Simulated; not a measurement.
**Be3ReW: a trial structure relaxed**

Where does this trial cell of Be3ReW go when cell and atoms are let free?

Program: an electronic-structure code. Level of theory: DFT PBE, scalar-relativistic, plane waves, PAW. These are calculated values, not measurements.

**1. The starting structure**

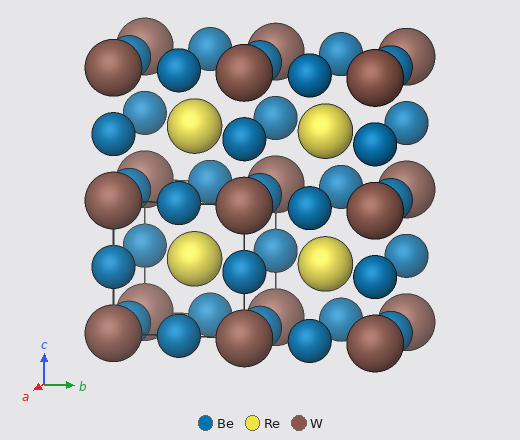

The starting structure, seen slightly off an axis (beryllium blue, rhenium yellow, tungsten brown). 1×2×2 cells are drawn. Atoms on the faces are drawn again on the opposite ones.

Coordinates:

```
CELL_PARAMETERS angstrom
3.89206 0.00000 0.00000
0.00000 3.89206 0.00000
0.00000 0.00000 3.89206
ATOMIC_POSITIONS crystal
Be 0.50000 0.00000 0.00000
Be 0.00000 0.50000 0.00000
Be 0.00000 0.00000 0.50000
Re 0.50000 0.50000 0.50000
W 0.00000 0.00000 0.00000
```

Recipe of the guess: species swapped into a database cell of Tb3GaC (Pm-3m, No. 221), with Be on the Tb sites, Re on the Ga sites and W on the C sites. Its size is a rough estimate.

**2. The guess as it stands, on a coarse mesh**

The input, input.yaml:

```yaml
crystal:
  lattice:
    - [3.89206135, 0.0, 0.0]
    - [0.0, 3.89206135, 0.0]
    - [0.0, 0.0, 3.89206135]
  atoms:
    - { symbol: Be, position: [0.5, 0.0, 0.0] }
    - { symbol: Be, position: [0.0, 0.5, 0.0] }
    - { symbol: Be, position: [0.0, 0.0, 0.5] }
    - { symbol: Re, position: [0.5, 0.5, 0.5] }
    - { symbol: W, position: [0.0, 0.0, 0.0] }
basis:
  ecutwfc: 420
kpoints:
  mp_grid: { grid: [4, 4, 4] }
hamiltonian:
  xc: pbe
scf:
  occupations: { method: gaussian, width: 0.1 }
  lower_state_search: "off"
output:
  forces: true
  stress: true
  eigenvalues: true
```

Started as:

```bash
> dft run input.yaml --threads 1 --pin off --max-ram 2048MiB --backend cpu --events-out ev --progress --plain --runs-dir out
```

The log of the run (excerpt; [...] marks lines left out):

```text
Warning: RAYON_NUM_THREADS=1 ignored (pool sized by the plan → 1); use --threads N
[...]
Pseudopotentials: kind: paw
Pseudopotential: Be, paw, valence charge 2, recommended cutoff 420 eV (normal), Be.paw
Pseudopotential: Re, paw, valence charge 15, recommended cutoff 420 eV (normal), Re.paw
Pseudopotential: W, paw, valence charge 14, recommended cutoff 420 eV (normal), W.paw
Functional definition: PBE
[...]
Crystal: 5 atoms, lattice volume = 58.957 Å³
Basis set: ecut = 420 eV, 1189 PW (Γ), exchange–correlation on 54×54×54 points (8 copies of the dense FFT grid, shifted against one another)
Bands: 23, of which v1, the nominal top of the filled ones, is band 18 counted from 1 (17 counted from 0)
Symmetry: 48 space group operations
[...]
SCF converged after 8 iterations
Free energy (F): -21521.242500 eV
[...]
E sigma→0 (E₀):  -21521.217465 eV
Entropy (-TS):   -0.050069 eV (-10.014 meV/atom)
Fermi energy:    14.198822 eV
[...]
--- Forces (eV/Å), atoms counted from 1 ---
  atom   1  Be     0.00000000    -0.00000000     0.00000000
  atom   2  Be     0.00000000     0.00000000     0.00000000
  atom   3  Be     0.00000000     0.00000000     0.00000000
  atom   4  Re     0.00000000    -0.00000000     0.00000000
  atom   5  W     -0.00000000     0.00000000     0.00000000
[...]
--- Stress (GPa, compression-positive) ---
       23.159720       0.000000       0.000000
        0.000000      23.159720       0.000000
        0.000000       0.000000      23.159720
  P = ⅓ Tr σ = 23.1597 GPa (231.597 kbar)
--- Band table (eV; the first three rows and the last of 10) ---
[... band rows left out ...]
[...]
```

Wall time 1.1 s (1 thread of Arm Neoverse V2, shared host); peak memory 0.3 GiB.

From the probe: pressure 23.2 GPa, largest force 0.00 eV/Å, gap on this mesh none (metal). A cheap, loose relaxation comes first.

**3. Rough relaxation on the coarse mesh**

input.yaml, as its differences from that of step 2:

```diff
@@ -24 +24,6 @@
   eigenvalues: true
+relax:
+  adjacent_minimum: "off"
+  f_tol: 0.04
+  max_steps: 70
+  cell: { stress_tol: 0.4 }
```

Started as:

```bash
> dft run input.yaml --threads 1 --pin off --max-ram 2048MiB --backend cpu --events-out ev --progress --plain --runs-dir out
```

The log of the run:

```text
Warning: RAYON_NUM_THREADS=1 ignored (pool sized by the plan → 1); use --threads N
Engine: dft, aarch64-unknown-linux-gnu
[... 5 set-up lines as earlier in the session ...]
  parameter kappa = 0.804
  parameter beta = 0.06672455060314922
  exchange = pbe_x(kappa = kappa, mu = beta*pi^2/3)
  correlation = pbe_c(beta = beta)
Crystal: 5 atoms, lattice volume = 58.957 Å³
Basis set: ecut = 420 eV, 1189 PW (Γ), exchange–correlation on 54×54×54 points (8 copies of the dense FFT grid, shifted against one another)
Bands: 23, of which v1, the nominal top of the filled ones, is band 18 counted from 1 (17 counted from 0)
[... 1 set-up line as earlier in the session ...]
Space group: Pm-3m (ITA 221), of the structure as read, at distance tolerance 3.9e-5 Å
k-points: 10 of 64
Non-local potential: Be, projectors of the file, l = 0: 2, l = 1: 2, l = 2: 1
Non-local potential: Re, projectors of the file, l = 0: 3, l = 1: 2, l = 2: 2, l = 3: 1
Non-local potential: W, projectors of the file, l = 0: 3, l = 1: 2, l = 2: 2, l = 3: 1
PAW form: soft (Blöchl's): semilocal exchange-correlation on the pseudo side does not see the compensation charge
PAW one-centre angular grid: Be, 110 points (default); XC on 64 Gauss nodes
PAW one-centre angular grid: Re, 590 points (default); XC on 64 Gauss nodes
PAW one-centre angular grid: W, 590 points (default); XC on 64 Gauss nodes
Initial density: superposition of atomic densities (neutral atoms: chi_scale 0, normalization atom), corrected by the library's trained network
Initial wavefunctions: pseudopotential atomic-orbital guess
Functional: x = pbe(κ = 0.804, μ = 0.2195149727645171), c = pbe(β = 0.06672455060314922)
SCF iter   1: F=—  HF=-21521.381085 eV  |F-HF|=—  |Δ(HF+E_count)|=         —  Δρ=3.32e-2  dr2=1.04e0  ethr=1.77e-3  ⟨swp⟩=5.2  Hψ=1028  notcnv=0
preconditioner: auto → Kerker (q_TF=auto, 2.501 Å⁻¹)  [metal: Δε(μ)=0.044 eV  Ē_g=5.618 eV  σ=0.100 eV  W_gap=0.23  n_scr=18 (ndim 8)  ℏωp=21.1 eV  f_vac=0.000  D(μ)=5.60/eV (n_scr^D=80)]
SCF iter   2: F=—  HF=-21521.278192 eV  |F-HF|=—  |Δ(HF+E_count)|=   1.03e-1  Δρ=1.84e-2  dr2=3.32e-1  ethr=1.77e-3  ⟨swp⟩=1.2  Hψ=312  notcnv=0
SCF iter   3: F=—  HF=-21521.245166 eV  |F-HF|=—  |Δ(HF+E_count)|=   3.30e-2  Δρ=5.14e-3  dr2=2.26e-2  ethr=9.50e-4  ⟨swp⟩=2.0  Hψ=278  notcnv=0  defer=2
SCF iter   4: F=—  HF=-21521.243021 eV  |F-HF|=—  |Δ(HF+E_count)|=   2.15e-3  Δρ=1.86e-3  dr2=3.79e-3  ethr=6.46e-5  ⟨swp⟩=1.9  Hψ=304  notcnv=0  defer=3
SCF iter   5: F=—  HF=-21521.242761 eV  |F-HF|=—  |Δ(HF+E_count)|=   2.60e-4  Δρ=8.58e-4  dr2=7.67e-4  ethr=1.08e-5  ⟨swp⟩=1.0  Hψ=226  notcnv=0  defer=3
SCF iter   6: F=—  HF=-21521.242696 eV  |F-HF|=—  |Δ(HF+E_count)|=   6.54e-5  Δρ=1.04e-4  dr2=1.12e-5  ethr=2.19e-6  ⟨swp⟩=1.0  Hψ=226  notcnv=0  defer=3
SCF iter   7: F=—  HF=-21521.242500 eV  |F-HF|=—  |Δ(HF+E_count)|=   1.96e-4  Δρ=1.87e-5  dr2=3.16e-7  ethr=3.21e-8  ⟨swp⟩=1.7  Hψ=258  notcnv=0  defer=3
SCF iter   8: F=-21521.242500 eV  HF=-21521.242500 eV  |F-HF|=3.08e-8  |Δ(HF+E_count)|=   5.16e-9  Δρ=6.12e-6  dr2=3.56e-8  ethr=2.86e-10  ⟨swp⟩=5.6  Hψ=764  notcnv=0
SCF 1 converged in 8 iterations: F = -21521.242500 eV  dr2 = 3.56e-8
relax step   1: F+E_penalty+E_count = -21521.24249954 eV  Δ(F+E_penalty+E_count) = +0.000e0 eV  max|allowed force component| = 4.823e-29 eV/Å  Δτ_max = 0.0000 Å  P = +23.160 GPa  Ω = 58.957 Å³  (8 SCF iters, dr2 threshold 1.00e-7 eV, accepted)
Crystal: 5 atoms, lattice volume = 65.751 Å³
Basis set: ecut = 420 eV, 1309 PW (Γ), exchange–correlation on 54×54×54 points (8 copies of the dense FFT grid, shifted against one another)
Initial density: handed on by an earlier stage of this run
Initial wavefunctions: those handed on with the density
SCF iter   1: F=—  HF=-21522.156694 eV  |F-HF|=—  |Δ(HF+E_count)|=         —  Δρ=4.72e-2  dr2=4.37e0  ethr=3.10e-3  ⟨swp⟩=4.0  Hψ=892  notcnv=0
preconditioner: auto → Kerker (q_TF=auto, 2.456 Å⁻¹)  [metal: Δε(μ)=0.056 eV  Ē_g=4.862 eV  σ=0.100 eV  W_gap=0.31  n_scr=18 (ndim 8)  ℏωp=20.0 eV  f_vac=0.000  D(μ)=9.29/eV (n_scr^D=146)]
SCF iter   2: F=—  HF=-21521.884625 eV  |F-HF|=—  |Δ(HF+E_count)|=   2.72e-1  Δρ=2.08e-2  dr2=9.11e-1  ethr=3.10e-3  ⟨swp⟩=1.0  Hψ=310  notcnv=0
SCF iter   3: F=—  HF=-21521.820885 eV  |F-HF|=—  |Δ(HF+E_count)|=   6.37e-2  Δρ=6.34e-3  dr2=1.36e-2  ethr=2.60e-3  ⟨swp⟩=1.0  Hψ=226  notcnv=0
SCF iter   4: F=—  HF=-21521.821205 eV  |F-HF|=—  |Δ(HF+E_count)|=   3.20e-4  Δρ=3.95e-3  dr2=1.69e-2  ethr=3.89e-5  ⟨swp⟩=2.4  Hψ=356  notcnv=0  defer=3
SCF iter   5: F=—  HF=-21521.820078 eV  |F-HF|=—  |Δ(HF+E_count)|=   1.13e-3  Δρ=3.69e-4  dr2=1.22e-4  ethr=3.89e-5  ⟨swp⟩=1.0  Hψ=226  notcnv=0  defer=3
SCF iter   6: F=—  HF=-21521.820127 eV  |F-HF|=—  |Δ(HF+E_count)|=   4.97e-5  Δρ=3.75e-5  dr2=1.49e-6  ethr=3.49e-7  ⟨swp⟩=1.3  Hψ=237  notcnv=0  defer=3
SCF iter   7: F=-21521.820128 eV  HF=-21521.820128 eV  |F-HF|=3.12e-8  |Δ(HF+E_count)|=   1.09e-7  Δρ=5.71e-6  dr2=3.93e-8  ethr=1.43e-9  ⟨swp⟩=6.6  Hψ=913  notcnv=0
SCF 2 converged in 7 iterations: F = -21521.820128 eV  dr2 = 3.93e-8
relax step   2: F+E_penalty+E_count = -21521.82012751 eV  Δ(F+E_penalty+E_count) = -5.776e-1 eV  max|allowed force component| = 8.442e-30 eV/Å  Δτ_max = 0.0000 Å  P = +5.609 GPa  Ω = 65.751 Å³  energy of the carried Pulay correction = -2.396e-3 eV  (7 SCF iters, dr2 threshold 5.00e-7 eV, accepted)
Crystal: 5 atoms, lattice volume = 68.261 Å³
Basis set: ecut = 420 eV, 1357 PW (Γ), exchange–correlation on 54×54×54 points (8 copies of the dense FFT grid, shifted against one another)
iter 1 solved again at ethr=1.64e-3 eV; its pass at ethr=3.10e-3 eV (dr2=5.72e-1 eV) is discarded
SCF iter   1: F=—  HF=-21521.909567 eV  |F-HF|=—  |Δ(HF+E_count)|=         —  Δρ=1.73e-2  dr2=5.91e-1  ethr=1.64e-3  ⟨swp⟩=1.0  Hψ=1161  notcnv=0
preconditioner: auto → Kerker (q_TF=auto, 2.441 Å⁻¹)  [metal: Δε(μ)=0.026 eV  Ē_g=4.638 eV  σ=0.100 eV  W_gap=0.14  n_scr=18 (ndim 8)  ℏωp=19.6 eV  f_vac=0.000  D(μ)=12.57/eV (n_scr^D=250)]
SCF iter   2: F=—  HF=-21521.877941 eV  |F-HF|=—  |Δ(HF+E_count)|=   3.16e-2  Δρ=7.35e-3  dr2=1.20e-1  ethr=1.64e-3  ⟨swp⟩=1.0  Hψ=230  notcnv=0
SCF iter   3: F=—  HF=-21521.869979 eV  |F-HF|=—  |Δ(HF+E_count)|=   7.96e-3  Δρ=1.82e-3  dr2=9.16e-4  ethr=3.43e-4  ⟨swp⟩=1.0  Hψ=230  notcnv=0
SCF iter   4: F=—  HF=-21521.869937 eV  |F-HF|=—  |Δ(HF+E_count)|=   4.18e-5  Δρ=3.13e-4  dr2=9.11e-5  ethr=2.62e-6  ⟨swp⟩=2.3  Hψ=320  notcnv=0
SCF iter   5: F=—  HF=-21521.870106 eV  |F-HF|=—  |Δ(HF+E_count)|=   1.69e-4  Δρ=8.34e-5  dr2=7.32e-6  ethr=2.60e-7  ⟨swp⟩=1.5  Hψ=245  notcnv=0
SCF iter   6: F=-21521.870105 eV  HF=-21521.870106 eV  |F-HF|=1.82e-7  |Δ(HF+E_count)|=   4.92e-7  Δρ=1.60e-5  dr2=2.55e-7  ethr=1.43e-9  ⟨swp⟩=3.7  Hψ=829  notcnv=0
SCF 3 converged in 6 iterations: F = -21521.870105 eV  dr2 = 2.55e-7
relax step   3: F+E_penalty+E_count = -21521.87010544 eV  Δ(F+E_penalty+E_count) = -4.998e-2 eV  max|allowed force component| = 5.359e-29 eV/Å  Δτ_max = 0.0000 Å  P = +1.010 GPa  Ω = 68.261 Å³  energy of the carried Pulay correction = -3.218e-3 eV  (6 SCF iters, dr2 threshold 5.00e-7 eV, accepted)
Crystal: 5 atoms, lattice volume = 68.895 Å³
iter 1 solved again at ethr=1.01e-4 eV; its pass at ethr=3.10e-3 eV (dr2=3.55e-2 eV) is discarded
SCF iter   1: F=—  HF=-21521.873923 eV  |F-HF|=—  |Δ(HF+E_count)|=         —  Δρ=4.25e-3  dr2=3.58e-2  ethr=1.01e-4  ⟨swp⟩=1.0  Hψ=979  notcnv=0
preconditioner: auto → Kerker (q_TF=auto, 2.437 Å⁻¹)  [metal: Δε(μ)=0.015 eV  Ē_g=4.592 eV  σ=0.100 eV  W_gap=0.08  n_scr=18 (ndim 8)  ℏωp=19.5 eV  f_vac=0.000  D(μ)=13.60/eV (n_scr^D=250)]
SCF iter   2: F=—  HF=-21521.872147 eV  |F-HF|=—  |Δ(HF+E_count)|=   1.78e-3  Δρ=1.86e-3  dr2=7.76e-3  ethr=1.01e-4  ⟨swp⟩=1.0  Hψ=230  notcnv=0
SCF iter   3: F=—  HF=-21521.871642 eV  |F-HF|=—  |Δ(HF+E_count)|=   5.05e-4  Δρ=4.29e-4  dr2=8.03e-5  ethr=2.22e-5  ⟨swp⟩=1.0  Hψ=230  notcnv=0
SCF iter   4: F=—  HF=-21521.871842 eV  |F-HF|=—  |Δ(HF+E_count)|=   2.00e-4  Δρ=3.80e-5  dr2=1.19e-6  ethr=2.29e-7  ⟨swp⟩=1.9  Hψ=295  notcnv=0
iter 5 did not close the SCF: its close was put off for the readings that it lacked (scf_convergence_deferred on its scf_iter line)
SCF iter   5: F=-21521.871842 eV  HF=-21521.871842 eV  |F-HF|=9.26e-9  |Δ(HF+E_count)|=   4.08e-8  Δρ=8.46e-6  dr2=4.27e-8  ethr=3.40e-9  ⟨swp⟩=2.2  Hψ=332  notcnv=0
SCF iter   6: F=-21521.871842 eV  HF=-21521.871842 eV  |F-HF|=2.26e-10  |Δ(HF+E_count)|=   1.91e-9  Δρ=2.13e-6  dr2=2.36e-9  ethr=1.22e-10  ⟨swp⟩=2.0  Hψ=680  notcnv=0
SCF 4 converged in 6 iterations: F = -21521.871842 eV  dr2 = 2.36e-9
relax step   4: F+E_penalty+E_count = -21521.87184220 eV  Δ(F+E_penalty+E_count) = -1.737e-3 eV  max|allowed force component| = 4.700e-30 eV/Å  Δτ_max = 0.0000 Å  P = -0.024 GPa  Ω = 68.895 Å³  energy of the carried Pulay correction = -3.420e-3 eV  (6 SCF iters, dr2 threshold 5.00e-7 eV, accepted)
Basis set: ecut = 420 eV, 1357 PW (Γ), exchange–correlation on 60×60×60 points (8 copies of the dense FFT grid, shifted against one another)
Initial wavefunctions: pseudopotential atomic-orbital guess (no wavefunctions were taken with the density)
iter 1 solved again at ethr=3.76e-7 eV; its pass at ethr=3.10e-3 eV (dr2=1.32e-4 eV) is discarded
SCF iter   1: F=—  HF=-21521.876243 eV  |F-HF|=—  |Δ(HF+E_count)|=         —  Δρ=3.36e-4  dr2=6.90e-6  ethr=3.76e-7  ⟨swp⟩=3.0  Hψ=1528  notcnv=0
preconditioner: auto → Kerker (q_TF=auto, 2.437 Å⁻¹)  [metal: Δε(μ)=0.005 eV  Ē_g=4.611 eV  σ=0.100 eV  W_gap=0.03  n_scr=18 (ndim 8)  ℏωp=19.5 eV  f_vac=0.000  D(μ)=13.36/eV (n_scr^D=250)]
SCF iter   2: F=—  HF=-21521.876216 eV  |F-HF|=—  |Δ(HF+E_count)|=   2.73e-5  Δρ=1.74e-4  dr2=1.79e-6  ethr=1.97e-8  ⟨swp⟩=2.0  Hψ=392  notcnv=0
SCF iter   3: F=—  HF=-21521.876232 eV  |F-HF|=—  |Δ(HF+E_count)|=   1.64e-5  Δρ=7.71e-6  dr2=1.76e-8  ethr=5.12e-9  ⟨swp⟩=2.0  Hψ=407  notcnv=0
iter 4 did not close the SCF: its close was put off for the readings that it lacked (scf_convergence_deferred on its scf_iter line)
SCF iter   4: F=-21521.876232 eV  HF=-21521.876232 eV  |F-HF|=1.75e-10  |Δ(HF+E_count)|=   1.28e-8  Δρ=8.74e-7  dr2=4.20e-10  ethr=5.04e-11  ⟨swp⟩=2.8  Hψ=399  notcnv=0
iter 5 did not close the SCF: its close was put off for the readings that it lacked (scf_convergence_deferred on its scf_iter line)
SCF iter   5: F=-21521.876232 eV  HF=-21521.876232 eV  |F-HF|=2.91e-11  |Δ(HF+E_count)|=  7.28e-12  Δρ=1.88e-7  dr2=3.71e-11  ethr=1.20e-12  ⟨swp⟩=2.1  Hψ=334  notcnv=0
SCF iter   6: F=-21521.876232 eV  HF=-21521.876232 eV  |F-HF|=3.64e-12  |Δ(HF+E_count)|=    0.00e0  Δρ=4.15e-8  dr2=1.23e-12  ethr=1.00e-12  ⟨swp⟩=1.4  Hψ=504  notcnv=0
SCF 5 converged in 6 iterations: F = -21521.876232 eV  dr2 = 1.23e-12
relax step   5: F+E_penalty+E_count = -21521.87623229 eV  Δ(F+E_penalty+E_count) = -4.390e-3 eV  max|allowed force component| = 6.829e-30 eV/Å  Δτ_max = 0.0000 Å  P = +0.019 GPa  Ω = 68.895 Å³  stress off target by 1.86e-2 GPa  SCF on the basis re-selected at this cell (its energy is not comparable with the rows above)  (6 SCF iters)
basis re-selected at this cell: Δ(F+E_penalty+E_count) = -4.390e-3 eV, ΔP = +0.042 GPa vs the last step (what re-selecting the basis moved, of the pressure what is left beyond the Pulay correction that the steps carried, after the strain that the cell walked since its last selection, with what the two solves' SCF thresholds leave and, on support functions, any second-order correction that the steps lacked; it is no measure of the basis error at this ecutwfc). The dense FFT grid was sized anew with the basis: this SCF ran on 30×30×30 points, the steps before it on 27×27×27, so part of this shift can come from that change (see relax.cell in the input reference). This SCF's stress stands 1.86e-2 GPa from its target on what of the cell is left free (relax.cell.stress_tol is 4.00e-1 GPa) and its largest allowed force component is 6.83e-30 eV/Å (relax.f_tol is 4.00e-2 eV/Å): within both
SCF converged after 6 iterations
Free energy (F): -21521.876232 eV
Harris-Foulkes:  -21521.876232 eV  (|F-HF|=3.64e-12)
Internal energy: -21521.809444 eV  (E = F + TS)
E sigma→0 (E₀):  -21521.842838 eV
Entropy (-TS):   -0.066788 eV (-13.358 meV/atom)
Fermi energy:    11.651787 eV
--- Per-component energies (eV) ---
  E_band       = -417.814456
  E_kinetic    = 1044.632761
  E_local      = -2393.253610  (includes V_loc(G=0)·N_el)
  E_nonlocal   = 75.709839
  E_hartree    = 862.228098
  E_xc         = -721.740164
  E_vxc        = -594.300747  (∫ρ·V_xc dr)
  E_paw        = -17403.170972  (= ΣΔE_a)
  E_vpaw       = -275.058762  (= ΣTr[D̂ρ^β])
  E_aug_tail   = -0.000128  (compensation charges beyond the density's cutoff)
  E_ewald      = -2986.215268
  E_smearing   = -0.066788  (= −TS)
  E_closure    = 0.000000  (closes the sum)
  Σ components = -21521.876232   (vs F -21521.876232, Δ=0.00e0)
--- Forces (eV/Å), atoms counted from 1 ---
  atom   1  Be     0.00000000    -0.00000000     0.00000000
  atom   2  Be    -0.00000000     0.00000000    -0.00000000
  atom   3  Be     0.00000000     0.00000000    -0.00000000
  atom   4  Re    -0.00000000    -0.00000000    -0.00000000
  atom   5  W      0.00000000     0.00000000     0.00000000
  max |Σ_I F_I| component: 8.11e-30 eV/Å
--- Stress (GPa, compression-positive) ---
        0.018554       0.000000       0.000000
        0.000000       0.018554      -0.000000
       -0.000000      -0.000000       0.018554
  P = ⅓ Tr σ = 0.0186 GPa (0.186 kbar)
--- Band table (eV; the first three rows and the last of 10) ---
  k-point 0: bands = ["-68.5423", "-60.5795", "-30.3264", "-30.3264", "-30.3264", "-25.1535", "-25.1535", "-25.1535", "3.6001", "8.1711", "8.1711", "10.5492", "10.5492", "10.5492", "11.6543", "11.6543", "11.6543", "11.6919", "11.6919", "13.0744", "13.0744", "13.0744", "15.3320"]
  k-point 1: bands = ["-68.5423", "-60.5799", "-30.3291", "-30.3261", "-30.3261", "-25.1529", "-25.1529", "-25.1448", "4.2059", "7.8670", "8.5156", "10.1126", "10.1600", "10.1600", "10.6997", "10.6997", "10.8079", "10.8734", "11.6656", "12.6975", "14.5879", "14.5879", "17.1084"]
  k-point 2: bands = ["-68.5422", "-60.5802", "-30.3319", "-30.3258", "-30.3258", "-25.1522", "-25.1522", "-25.1362", "5.7232", "6.1177", "9.3910", "9.6196", "9.7902", "9.8519", "9.8519", "10.1774", "10.1774", "11.2336", "11.5873", "12.1571", "15.9160", "15.9160", "17.5114"]
  k-point 9: bands = ["-68.5421", "-60.5817", "-30.3311", "-30.3311", "-30.3311", "-25.1329", "-25.1329", "-25.1329", "8.0290", "8.0290", "8.0290", "8.6332", "8.7407", "8.7407", "8.7407", "9.9268", "9.9268", "11.8124", "11.8191", "11.8191", "15.2059", "15.2059", "15.2059"]
--- Relaxed structure (4 steps of the walk, 4 accepted, 1 SCFs on fresh bases) ---
  F+E_penalty+E_count = -21521.87623229 eV   max|allowed force component| = 6.829e-30 eV/Å   (the final SCF, on the basis selected at the relaxed cell)
  cell:  # Å, volume = 68.8953 Å³
    - [4.099489768340353, -7.422854993992471e-34, 1.4765462906968809e-33]
    - [-1.3842621475283258e-33, 4.099489768340353, 2.5679065925163143e-34]
    - [1.9901276092001435e-33, 2.5679065925163143e-34, 4.099489768340353]
  atoms:
    - { symbol: Be, position: [0.5, -8.247257563462955e-37, -2.061814390953913e-37] }
    - { symbol: Be, position: [1.0721434832660956e-35, 0.5, -1.2370886345235806e-36] }
    - { symbol: Be, position: [1.0721434832657193e-35, 1.2370886344650631e-36, 0.5] }
    - { symbol: Re, position: [0.5, 0.5, 0.5] }
    - { symbol: W, position: [1.896869239619896e-35, 1.2370886345475806e-36, 8.247257563515521e-37] }
```

Run time: 5.5 s. Hardware: 1 thread of Arm Neoverse V2, shared host; peak memory 0.33 GiB.

Step by step:

```csv
step,energy from step 1 (eV/cell),largest force component (eV/Å),pressure (GPa),volume (Å³)
1,0.0000,0.0000,23.16,58.96
2,-0.5776,0.0000,5.61,65.75
3,-0.6276,0.0000,1.01,68.26
4,-0.6293,0.0000,-0.02,68.90
5,-0.6337,0.0000,0.02,68.90
```

Step 1 is the start. Step 5 repeats the geometry before it on a plane-wave basis chosen anew for that cell, so its energy need not be comparable with the rows above.

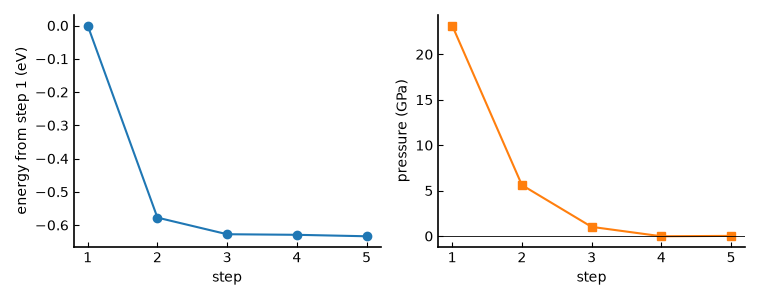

Energy and pressure along the relaxation.

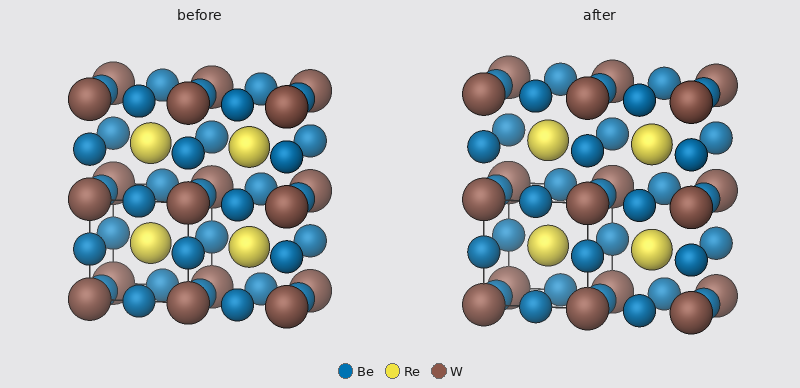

Before and after, at one scale.

|  | before | after | change |
| --- | --- | --- | --- |
| a (Å) | 3.892 | 4.099 | +5.3 % |
| b (Å) | 3.892 | 4.099 | +5.3 % |
| c (Å) | 3.892 | 4.099 | +5.3 % |
| volume (Å³/atom) | 11.79 | 13.78 | +16.9 % |
| shortest distance (Å) | 1.946 | 2.050 | +5.3 % |
| space group (0.01 Å) | Pm-3m | Pm-3m | same |

Forces and stress were held to the start's 48 operations: a distortion of lower symmetry was not tested.

(Continued in part 2 of 3.)
